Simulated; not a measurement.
## B_i (void) in CaO (Fm-3m), charge +1

How does the lattice of CaO (Fm-3m) respond to B_i (void) at charge +1, and which states lie at the filling edge? The model is a cell of 54 host atoms with 1 B put in.

Calculated with an electronic-structure code; plane-wave PAW DFT, r2SCAN; relaxation and single points of a defect supercell at fixed charge in a uniform background.

### 1. The structure

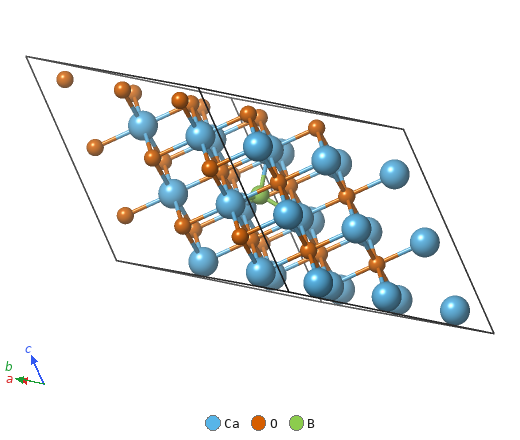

The starting structure, seen from a free direction (calcium blue, oxygen orange, boron green). Bonds to atoms that aren't drawn are left out.

The cell holds 55 atoms: 27 Ca, 27 O and 1 B. Cell: a = 10.173 Å, b = 10.173 Å, c = 10.173 Å, α = 60.0°, β = 60.0°, γ = 60.0°. It derives from CaO (space group Fm-3m). Nearest the centre at fractional (0.083, 0.750, 0.750): B55 at 0.00 Å, O54 at 2.08 Å, Ca17 at 2.08 Å, Ca5 at 2.08 Å, O16 at 2.08 Å, O12 at 2.08 Å, Ca13 at 2.08 Å, Ca35 at 2.08 Å. The cell carries charge +1.

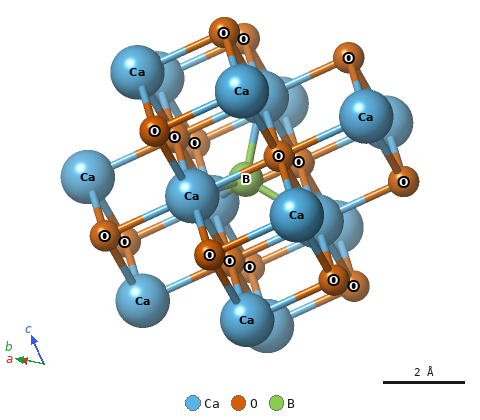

The atoms within 5 Å of the centre.

Coordinates:

```xyz
55
Lattice="0.0000 7.1931 7.1931 7.1931 0.0000 7.1931 7.1931 7.1931 0.0000" Properties=species:S:1:pos:R:3 pbc="T T T"
Ca    0.0000    0.0000    0.0000
O     2.3977    2.3977    2.3977
Ca    2.3977    2.3977    0.0000
O     4.7954    4.7954    2.3977
Ca    4.7954    4.7954    0.0000
O     7.1931    7.1931    2.3977
Ca    2.3977    0.0000    2.3977
O     4.7954    2.3977    4.7954
Ca    4.7954    2.3977    2.3977
O     7.1931    4.7954    4.7954
Ca    7.1931    4.7954    2.3977
O     9.5908    7.1931    4.7954
Ca    4.7954    0.0000    4.7954
O     7.1931    2.3977    7.1931
Ca    7.1931    2.3977    4.7954
O     9.5908    4.7954    7.1931
Ca    9.5908    4.7954    4.7954
O    11.9885    7.1931    7.1931
Ca    0.0000    2.3977    2.3977
O     2.3977    4.7954    4.7954
Ca    2.3977    4.7954    2.3977
O     4.7954    7.1931    4.7954
Ca    4.7954    7.1931    2.3977
O     7.1931    9.5908    4.7954
Ca    2.3977    2.3977    4.7954
O     4.7954    4.7954    7.1931
Ca    4.7954    4.7954    4.7954
O     7.1931    7.1931    7.1931
Ca    7.1931    7.1931    4.7954
O     9.5908    9.5908    7.1931
Ca    4.7954    2.3977    7.1931
O     7.1931    4.7954    9.5908
Ca    7.1931    4.7954    7.1931
O     9.5908    7.1931    9.5908
Ca    9.5908    7.1931    7.1931
O    11.9885    9.5908    9.5908
Ca    0.0000    4.7954    4.7954
O     2.3977    7.1931    7.1931
Ca    2.3977    7.1931    4.7954
O     4.7954    9.5908    7.1931
Ca    4.7954    9.5908    4.7954
O     7.1931   11.9885    7.1931
Ca    2.3977    4.7954    7.1931
O     4.7954    7.1931    9.5908
Ca    4.7954    7.1931    7.1931
O     7.1931    9.5908    9.5908
Ca    7.1931    9.5908    7.1931
O     9.5908   11.9885    9.5908
Ca    4.7954    4.7954    9.5908
O     7.1931    7.1931   11.9885
Ca    7.1931    7.1931    9.5908
O     9.5908    9.5908   11.9885
Ca    9.5908    9.5908    9.5908
O    11.9885   11.9885   11.9885
B    10.7896    5.9942    5.9942
```

Known beforehand: the electronic dielectric constant, 3.85, and the static one, 16.67, computed on the host (DFPT, PBEsol, on the r2SCAN cell), and a cell off the functional's own equilibrium shifts the ionic part.

The cell's shortest repeat is 10.2 Å.

### 2. Geometry, r2SCAN

Random displacements of about 0.05 Å break the site symmetry at the start, so that the relaxation can reach a distorted minimum if there is one. Forces are taken at one point at (¼, ¼, ¼). The cell holds 1 electron fewer than the neutral one, with a uniform background that keeps it neutral on the whole.

Contents of qp1.relax/input.yaml:

```yaml
crystal:
  lattice:
    - [0.0, 2.39769239, 2.39769239]
    - [2.39769239, 0.0, 2.39769239]
    - [2.39769239, 2.39769239, 0.0]
  atoms:
    - { symbol: Ca, position: [0.0, 0.0, 0.0] }
    - { symbol: O, position: [0.5, 0.5, 0.5] }
  supercell: [3, 3, 3]
  defects: [{ interstitial: { symbol: B, position: [0.083333, 0.75, 0.75] } }]
total_charge: 1
basis:
  ecutwfc: 500
  xc_grid: 2
hamiltonian:
  xc: r2scan
  pseudopotentials: { kind: paw, paw: { folder: soft_1 } }
kpoints:
  mp_grid: { grid: [1, 1, 1], shift: [0.25, 0.25, 0.25] }
scf:
  occupations: { method: fixed }
  max_iter: 80
output:
  forces: true
  charged_corrections: { epsilon: 3.85, static_epsilon: 16.67 }
relax:
  f_tol: 0.02
  max_steps: 80
  random_displacement: { amplitude: 0.05, seed: 6397 }
checkpoint:
  write: "../qp1.relax.run"
  compress: false
  write_wavefunctions: true
  write_every: 100000
```

Command:

```
dft run input.yaml --threads 4 --pin off --max-ram 15073MiB --backend cpu --events-out ev --progress --plain --runs-dir out
```

Numbers of over 12 decimals in the logs are rounded to 6 here.

What it wrote:

```text
[... repeated set-up lines and file paths are left out, and long positions are rounded to six places ...]
Engine: dft, aarch64-unknown-linux-gnu
Pseudopotentials: kind: paw
Pseudopotential: Ca, paw, valence charge 10, recommended cutoff 500 eV (meta_gga), soft_1/Ca.paw
Pseudopotential: O, paw, valence charge 6, recommended cutoff 500 eV (meta_gga), soft_1/O.paw
Pseudopotential: B, paw, valence charge 3, recommended cutoff 500 eV (meta_gga), soft_1/B.paw
Functional definition: r2SCAN
  parameter k0 = 0.174
  parameter k1 = 0.065
  parameter a1 = 4.9479
  exchange = r2scan_x(k0 = k0, k1 = k1, a1 = a1)
  correlation = r2scan_c
Crystal: 55 atoms, lattice volume = 744.345 Å³
Basis set: ecut = 500 eV, 18883 PW (Γ), exchange–correlation on 150×150×150 points (8 copies of the dense FFT grid, shifted against one another)
Bands: 272, of which v1, the nominal top of the filled ones, is band 217 counted from 1 (216 counted from 0)
Symmetry: 1 space group operations
k-points: 1
Non-local potential: Ca, projectors of the file, l = 0: 3, l = 1: 2, l = 2: 2
Non-local potential: O, projectors of the file, l = 0: 2, l = 1: 2, l = 2: 1
Non-local potential: B, projectors of the file, l = 0: 2, l = 1: 2, l = 2: 1
PAW form: soft (Blöchl's): semilocal exchange-correlation on the pseudo side does not see the compensation charge
PAW frozen core: Ca, regenerated for the run's functional (the file was generated under x = pbe(κ = 0.804, μ = 0.219515), c = pbe(β = 0.066725))
PAW frozen core: O, regenerated for the run's functional (the file was generated under x = pbe(κ = 0.804, μ = 0.219515), c = pbe(β = 0.066725))
PAW frozen core: B, regenerated for the run's functional (the file was generated under x = pbe(κ = 0.804, μ = 0.219515), c = pbe(β = 0.066725))
PAW one-centre angular grid: Ca, 302 points (default); XC on 160 Gauss nodes
PAW one-centre angular grid: O, 302 points (default); XC on 160 Gauss nodes
PAW one-centre angular grid: B, 302 points (default); XC on 223 of its mesh's 2233 points in the sphere
Initial density: superposition of atomic densities (chi_scale 0.1, normalization cell, long waves kept (reshape's long-wave potential 0.05 eV rms))
Initial wavefunctions: pseudopotential atomic-orbital guess
Functional: x = r2scan, c = r2scan; τ floored in thin density (d = 2e-4 eV/Å³)
SCF iter   1: F=—  HF=-64801.163600 eV  |F-HF|=—  |Δ(HF+E_count)|=         —  Δρ=9.13e-2  dr2=5.69e1  dr2_τ=1.48e0  ethr=3.10e-3  ⟨swp⟩=5.0  Hψ=846  notcnv=0  defer=55
preconditioner: auto → Resta (q_TF=auto, 2.494 Å⁻¹)  ε∞=3.1  [insulator: Δε(μ)=1.342 eV  Ē_g=18.178 eV  n_scr=180 (ndim 8)  ℏωp=26.5 eV  f_vac=0.000  ε∞_Penn≈3.1]
SCF iter   2: F=—  HF=-64795.022589 eV  |F-HF|=—  |Δ(HF+E_count)|=    6.14e0  Δρ=4.04e-2  dr2=1.30e1  dr2_τ=2.02e0  ethr=3.10e-3  ⟨swp⟩=4.0  Hψ=606  notcnv=0  defer=52
SCF iter   3: F=—  HF=-64794.275340 eV  |F-HF|=—  |Δ(HF+E_count)|=   7.47e-1  Δρ=1.88e-2  dr2=2.74e0  dr2_τ=1.89e-1  ethr=3.00e-3  ⟨swp⟩=2.0  Hψ=402  notcnv=0  defer=52
SCF iter   4: F=—  HF=-64795.215721 eV  |F-HF|=—  |Δ(HF+E_count)|=   9.40e-1  Δρ=6.74e-3  dr2=2.76e-1  dr2_τ=2.85e-2  ethr=6.32e-4  ⟨swp⟩=4.0  Hψ=444  notcnv=0  defer=52
SCF iter   5: F=—  HF=-64795.261058 eV  |F-HF|=—  |Δ(HF+E_count)|=   4.53e-2  Δρ=4.14e-3  dr2=1.24e-1  dr2_τ=1.37e-2  ethr=6.36e-5  ⟨swp⟩=3.0  Hψ=482  notcnv=0  defer=53
SCF iter   6: F=—  HF=-64795.244266 eV  |F-HF|=—  |Δ(HF+E_count)|=   1.68e-2  Δρ=6.61e-4  dr2=2.07e-3  dr2_τ=3.41e-4  ethr=2.86e-5  ⟨swp⟩=3.0  Hψ=336  notcnv=0  defer=53
SCF iter   7: F=—  HF=-64795.247414 eV  |F-HF|=—  |Δ(HF+E_count)|=   3.15e-3  Δρ=3.75e-4  dr2=8.35e-4  dr2_τ=1.15e-4  ethr=4.77e-7  ⟨swp⟩=2.0  Hψ=464  notcnv=0  defer=53
SCF iter   8: F=—  HF=-64795.247520 eV  |F-HF|=—  |Δ(HF+E_count)|=   1.06e-4  Δρ=7.43e-5  dr2=2.08e-5  dr2_τ=4.59e-6  ethr=1.92e-7  ⟨swp⟩=2.0  Hψ=414  notcnv=0  defer=53
SCF iter   9: F=-64795.247530 eV  HF=-64795.247530 eV  |F-HF|=4.23e-8  |Δ(HF+E_count)|=   1.02e-5  Δρ=1.75e-5  dr2=1.36e-6  dr2_τ=2.05e-7  ethr=2.30e-9  ⟨swp⟩=4.0  Hψ=791  notcnv=0
SCF 1 converged in 9 iterations: F = -64795.247530 eV  dr2 = 1.36e-6
  greatest PAW one-centre occupation: 0.995 electrons in one spin orbital (limit 2), on the Ca atom at site 8 (counted from 0), in its partial waves of l = 0
relax step   1: F+E_penalty+E_count = -64795.24753050 eV  Δ(F+E_penalty+E_count) = +0.000e0 eV  max|allowed force component| = 3.682e0 eV/Å  Δτ_max = 0.0000 Å  (9 SCF iters, dr2 threshold 1.00e-5 eV, accepted)
[... the SCF cycles and remarks between the steps are left out from here to the last step ...]
relax step   2: F+E_penalty+E_count = -64798.10832796 eV  Δ(F+E_penalty+E_count) = -2.861e0 eV  max|allowed force component| = 1.011e0 eV/Å  Δτ_max = 0.1960 Å  (7 SCF iters, dr2 threshold 1.00e-4 eV, accepted)
relax step   3: F+E_penalty+E_count = -64798.95642821 eV  Δ(F+E_penalty+E_count) = -8.481e-1 eV  max|allowed force component| = 1.677e0 eV/Å  Δτ_max = 0.2000 Å  (7 SCF iters, dr2 threshold 6.39e-5 eV, accepted)
relax step   4: F+E_penalty+E_count = -64799.84232770 eV  Δ(F+E_penalty+E_count) = -8.859e-1 eV  max|allowed force component| = 1.741e0 eV/Å  Δτ_max = 0.1987 Å  (7 SCF iters, dr2 threshold 1.00e-4 eV, accepted)
relax step   5: F+E_penalty+E_count = -64800.05143973 eV  Δ(F+E_penalty+E_count) = -2.091e-1 eV  max|allowed force component| = 4.395e0 eV/Å  Δτ_max = 0.1945 Å  (6 SCF iters, dr2 threshold 1.00e-4 eV, accepted)
relax step   6: F+E_penalty+E_count = -64800.89894185 eV  Δ(F+E_penalty+E_count) = -8.475e-1 eV  max|allowed force component| = 1.033e0 eV/Å  Δτ_max = 0.2000 Å  (7 SCF iters, dr2 threshold 1.00e-4 eV, accepted)
relax step   7: F+E_penalty+E_count = -64800.99441504 eV  Δ(F+E_penalty+E_count) = -9.547e-2 eV  max|allowed force component| = 5.468e-1 eV/Å  Δτ_max = 0.2000 Å  (7 SCF iters, dr2 threshold 6.67e-5 eV, accepted)
relax step   8: F+E_penalty+E_count = -64801.07874344 eV  Δ(F+E_penalty+E_count) = -8.433e-2 eV  max|allowed force component| = 6.698e-1 eV/Å  Δτ_max = 0.0818 Å  (6 SCF iters, dr2 threshold 1.87e-5 eV, accepted)
relax step   9: F+E_penalty+E_count = -64801.12971443 eV  Δ(F+E_penalty+E_count) = -5.097e-2 eV  max|allowed force component| = 3.503e-1 eV/Å  Δτ_max = 0.0509 Å  (5 SCF iters, dr2 threshold 1.00e-4 eV, accepted)
relax step  10: F+E_penalty+E_count = -64801.14781711 eV  Δ(F+E_penalty+E_count) = -1.810e-2 eV  max|allowed force component| = 3.287e-1 eV/Å  Δτ_max = 0.0756 Å  (6 SCF iters, dr2 threshold 3.35e-5 eV, accepted)
relax step  11: F+E_penalty+E_count = -64801.15309503 eV  Δ(F+E_penalty+E_count) = -5.278e-3 eV  max|allowed force component| = 1.133e-1 eV/Å  Δτ_max = 0.0345 Å  (5 SCF iters, dr2 threshold 2.95e-5 eV, accepted)
relax step  12: F+E_penalty+E_count = -64801.16026631 eV  Δ(F+E_penalty+E_count) = -7.171e-3 eV  max|allowed force component| = 5.278e-2 eV/Å  Δτ_max = 0.0479 Å  (6 SCF iters, dr2 threshold 1.53e-6 eV, accepted)
relax step  13: F+E_penalty+E_count = -64801.16070988 eV  Δ(F+E_penalty+E_count) = -4.436e-4 eV  max|allowed force component| = 9.558e-2 eV/Å  Δτ_max = 0.0186 Å  (7 SCF iters, accepted)
relax step  14: F+E_penalty+E_count = -64801.16012094 eV  Δ(F+E_penalty+E_count) = +5.889e-4 eV  max|allowed force component| = 7.410e-2 eV/Å  Δτ_max = 0.0116 Å  (5 SCF iters, dr2 threshold 1.98e-6 eV, rejected (line search))
relax step  15: F+E_penalty+E_count = -64801.16142232 eV  Δ(F+E_penalty+E_count) = -7.124e-4 eV  max|allowed force component| = 2.021e-2 eV/Å  Δτ_max = 0.0057 Å  (7 SCF iters, accepted)
SCF iter   1: F=—  HF=-64801.159440 eV  |F-HF|=—  |Δ(HF+E_count)|=         —  Δρ=1.98e-4  dr2=2.54e-4  dr2_τ=2.40e-3  ethr=1.05e-6  ⟨swp⟩=5.0  Hψ=565  notcnv=0  defer=53
SCF iter   2: F=—  HF=-64801.160005 eV  |F-HF|=—  |Δ(HF+E_count)|=   5.65e-4  Δρ=8.91e-5  dr2=4.42e-5  dr2_τ=6.45e-6  ethr=5.86e-8  ⟨swp⟩=2.0  Hψ=507  notcnv=0  defer=53
SCF iter   3: F=—  HF=-64801.161472 eV  |F-HF|=—  |Δ(HF+E_count)|=   1.47e-3  Δρ=4.12e-5  dr2=9.83e-6  dr2_τ=1.70e-6  ethr=1.02e-8  ⟨swp⟩=2.0  Hψ=414  notcnv=0  defer=48
SCF iter   4: F=—  HF=-64801.161472 eV  |F-HF|=—  |Δ(HF+E_count)|=   1.32e-7  Δρ=1.20e-5  dr2=6.45e-7  dr2_τ=1.06e-7  ethr=2.27e-9  ⟨swp⟩=2.0  Hψ=330  notcnv=0  defer=48
SCF iter   5: F=-64801.161473 eV  HF=-64801.161473 eV  |F-HF|=4.33e-8  |Δ(HF+E_count)|=   4.22e-7  Δρ=3.53e-6  dr2=7.80e-8  dr2_τ=1.38e-8  ethr=2.30e-11  ⟨swp⟩=5.0  Hψ=901  notcnv=0
SCF 16 converged in 5 iterations: F = -64801.161473 eV  dr2 = 7.80e-8
relax step  16: F+E_penalty+E_count = -64801.16147262 eV  Δ(F+E_penalty+E_count) = -5.030e-5 eV  max|allowed force component| = 1.048e-2 eV/Å  Δτ_max = 0.0031 Å  (5 SCF iters, accepted)
NSCF: frozen V_eff on 1 k-points
the band table was solved once a step of the walk had ended and its energy, with any forces and stress, was formed, with the checks that follow a solve (1233 applications of the Hamiltonian). They found nothing against the state; [...]
iter 1 solved again at ethr=1.79e-11 eV; its pass at ethr=3.10e-3 eV (dr2=7.76e-8 eV) is discarded
SCF iter   1: F=—  HF=-64801.161473 eV  |F-HF|=—  |Δ(HF+E_count)|=         —  Δρ=3.53e-6  dr2=7.81e-8  dr2_τ=1.38e-8  ethr=1.79e-11  ⟨swp⟩=1.0  Hψ=755  notcnv=0
SCF iter   2: F=-64801.161473 eV  HF=-64801.161473 eV  |F-HF|=1.96e-9  |Δ(HF+E_count)|=   3.35e-9  Δρ=1.36e-6  dr2=1.18e-8  dr2_τ=2.36e-9  ethr=1.79e-11  ⟨swp⟩=4.0  Hψ=615  notcnv=0
SCF 17 converged in 2 iterations: F = -64801.161473 eV  dr2 = 1.18e-8
NSCF: frozen V_eff on 1 k-points
the band table was solved once a step of the walk had ended and its energy, with any forces and stress, was formed, with the checks that follow a solve (874 applications of the Hamiltonian). They found nothing against the state; [...]
SCF converged after 2 iterations
Free energy (F): -64801.161473 eV
Harris-Foulkes:  -64801.161473 eV  (|F-HF|=1.96e-9)
Internal energy: -64801.161473 eV  (E = F + TS)
E sigma→0 (E₀):  -64801.161473 eV
Fermi energy:    10.242853 eV
--- Per-component energies (eV) ---
  E_band       = -2997.930448
  E_kinetic    = 11578.736148
  E_local      = -24127.048316  (includes V_loc(G=0)·N_el)
  E_nonlocal   = 3825.280990
  E_hartree    = 8039.441400
  E_xc         = -5432.054468
  E_vxc        = -7731.431606  (∫ρ·V_xc dr)
  E_paw        = -28047.631178  (= ΣΔE_a)
  E_vpaw       = -3096.678315  (= ΣTr[D̂ρ^β])
  E_aug_tail   = 0.007248  (compensation charges beyond the density's cutoff)
  E_vtau       = 474.319253  (kinetic-family band-sum trace: ∫τ·v_τ [+ j·A + Jᵃ·Aᵃ] dr)
  E_ewald      = -30631.054475
  E_core_change = -6.838822  (= ΣΔE_core)
  E_smearing   = -0.000000  (= −TS)
  E_closure    = -0.000000  (closes the sum)
  E_deformation_potential = 19.501824  (in the stress; not in F)
  Σ components = -64801.161473   (vs F -64801.161473, Δ=0.00e0)
--- Forces (eV/Å), atoms counted from 1 ---
  atom   1  Ca     0.00169744    -0.00299611     0.00404086
  atom   2  O      0.00079961     0.00081646    -0.00104800
  [... 2 atoms left out ...]
  atom   5  Ca     0.00554599    -0.00169139    -0.00070662
  [... 6 atoms left out ...]
  atom  12  O      0.00611048    -0.00679988    -0.00148676
  atom  13  Ca     0.00113891     0.00094012     0.00262635
  [... 2 atoms left out ...]
  atom  16  O     -0.00345737    -0.00320034     0.00221312
  atom  17  Ca     0.00306053     0.00301968     0.00270234
  atom  18  O      0.00041321     0.00046345    -0.00193485
  [... 16 atoms left out ...]
  atom  35  Ca    -0.00187904     0.00507129    -0.00065258
  [... 12 atoms left out ...]
  atom  48  O     -0.00123968    -0.00102597     0.00043192
  [... 5 atoms left out ...]
  atom  54  O     -0.00331832     0.00420603    -0.00378406
  atom  55  B     -0.00478473     0.00152581    -0.00122508
  max |Σ_I F_I| component: 7.09e-3 eV/Å
--- Charged-cell corrections in eV (Makov–Payne, q = +1.000 e, ε = 16.670) ---
  F (periodic)     = -64801.161473  (uncorrected; the corrections below are reported, never added to it)
  E_corr1          = +0.137647  (monopole, q²α_M/2εL)
  F Makov-Payne    = -64801.023825  (F + E_corr1; no measured alignment; for a localised charge, not one spread in a band: unchecked)
  no potential alignment in this run, which stands beside a crystal: run the host's input off dft write-host-input, and read the two finished runs by dft place-levels (neither reads a slab, a wire or a sheet, whose cell leaves a vacuum)
--- Band table (eV) ---
  k-point 0: bands = ["-31.6786", "-31.6537", "-31.6248", "-31.5771", [... 264 left out ...] "15.9003", "15.9119", "15.9644", "16.0138"]
--- Relaxed structure (16 steps of the walk, 15 accepted, 0 SCFs on fresh bases) ---
  F+E_penalty+E_count = -64801.16147262 eV   max|allowed force component| = 1.048e-2 eV/Å
  atoms:
    - { symbol: Ca, position: [0.001936, 0.002619, -0.002981] }
    - { symbol: O, position: [0.167322, 0.178101, 0.155379] }
    [... 2 atoms left out ...]
    - { symbol: Ca, position: [0.015510, -0.006303, 0.656764] }
    [... 6 atoms left out ...]
    - { symbol: O, position: [0.116850, 0.539302, 0.862707] }
    - { symbol: Ca, position: [-0.016292, 0.649888, 0.065998] }
    [... 2 atoms left out ...]
    - { symbol: O, position: [0.184812, 0.851003, 0.451927] }
    - { symbol: Ca, position: [-0.002539, 0.663621, 0.625222] }
    - { symbol: O, position: [0.171785, 0.837983, 0.839636] }
    [... 16 atoms left out ...]
    - { symbol: Ca, position: [0.327487, 0.681698, 0.656784] }
    [... 12 atoms left out ...]
    - { symbol: O, position: [0.836174, 0.502342, 0.824052] }
    [... 5 atoms left out ...]
    - { symbol: O, position: [0.873085, 0.783070, 0.862721] }
    - { symbol: B, position: [0.040412, 0.706678, 0.793162] }
```

The job ended after 3.9 min (4 threads of Arm Neoverse V1, shared host; peak memory 1.9 GiB).

The steps of the relaxation:

```
step  energy less that of the first step (eV)  largest force component (eV/Å)
   1                                   0.0000                          3.6818
   2                                  -2.8608                          1.0111
   3                                  -3.7089                          1.6767
   4                                  -4.5948                          1.7406
   5                                  -4.8039                          4.3946
   6                                  -5.6514                          1.0329
   7                                  -5.7469                          0.5468
   8                                  -5.8312                          0.6698
   9                                  -5.8822                          0.3503
  10                                  -5.9003                          0.3287
  11                                  -5.9056                          0.1133
  12                                  -5.9127                          0.0528
  13                                  -5.9132                          0.0956
  14                                  -5.9126                          0.0741
  15                                  -5.9139                          0.0202
  16                                  -5.9139                          0.0105
```

Relaxation step 14 was tried and not accepted.

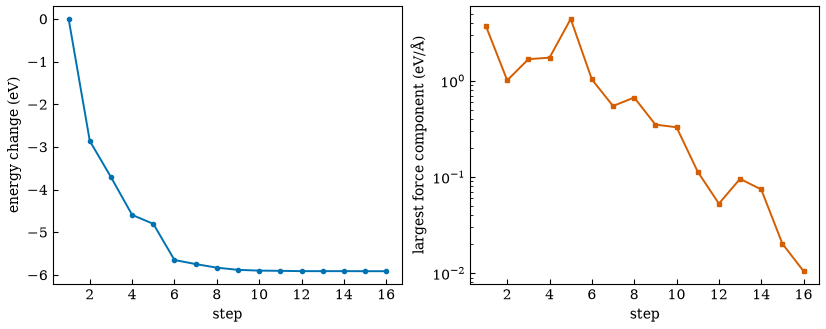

Energy and largest force along the relaxation.

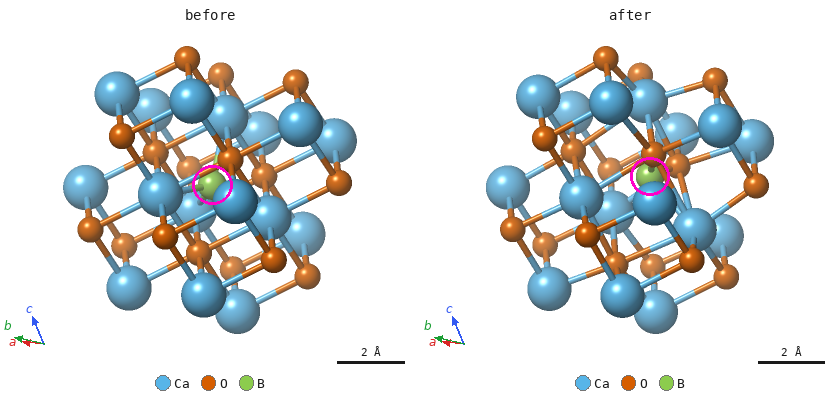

Before and after: the atoms that start within 5 Å of the centre. B55, which moves most, is ringed if it is among them.

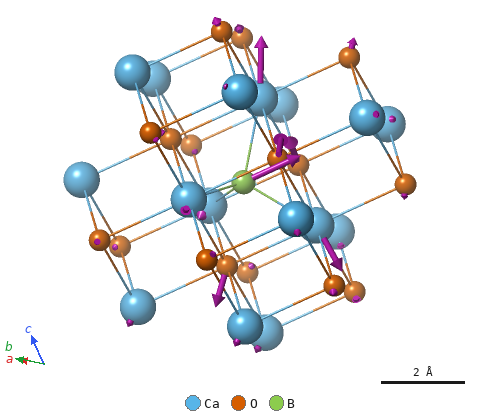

Displacements in the relaxation from the typed sites near the centre, exaggerated, the mean shift taken out; the longest in the cell stands for 0.62 Å.

The atoms that moved most (Å, from the sites as typed, ahead of the random displacement, the mean shift of all atoms taken out):

```csv
atom,dx,dy,dz,length
B55,0.003,0.002,-0.622,0.622
Ca13,0.358,0.358,-0.239,0.560
O12,0.498,-0.146,-0.077,0.525
O54,-0.146,0.498,-0.077,0.525
Ca17,-0.316,-0.316,-0.042,0.449
O16,-0.215,-0.215,0.256,0.397
O44,0.078,0.078,-0.085,0.139
Ca5,-0.113,0.041,0.065,0.136
```

The largest force component ends at 0.0105 eV/Å, within the tolerance of 0.02 eV/Å. The energy fell by 5.91 eV, counted from the randomly displaced start.

Neighbours of B55 at the end:

```csv
atom,distance (Å)
O54,1.423
O12,1.423
Ca17,2.233
Ca13,2.345
Ca5,2.465
Ca35,2.465
O18,2.616
O16,2.885
```

Among the atoms that came to bonding distance: O12–B55 1.42 Å (from 2.08); O54–B55 1.42 Å (from 2.08).

(Continued in part 2 of 2.)

[Logs are printed without paths, hosts, clocks, repeated set-up lines and the standing remarks that a program may print on its own settings, such as how far it seeks lower states.]

[Hosts, paths, dates, database ids (printed as entryN), source tags and the programs' standing remarks are cut or masked in the printed files.]

[A defect's name tells the site on which it was built; relaxed atoms can leave that site.]

[For some hosts the program warned that the k-mesh of the response run may be too coarse for force constants and the static dielectric constant; such warnings are not shown here.]
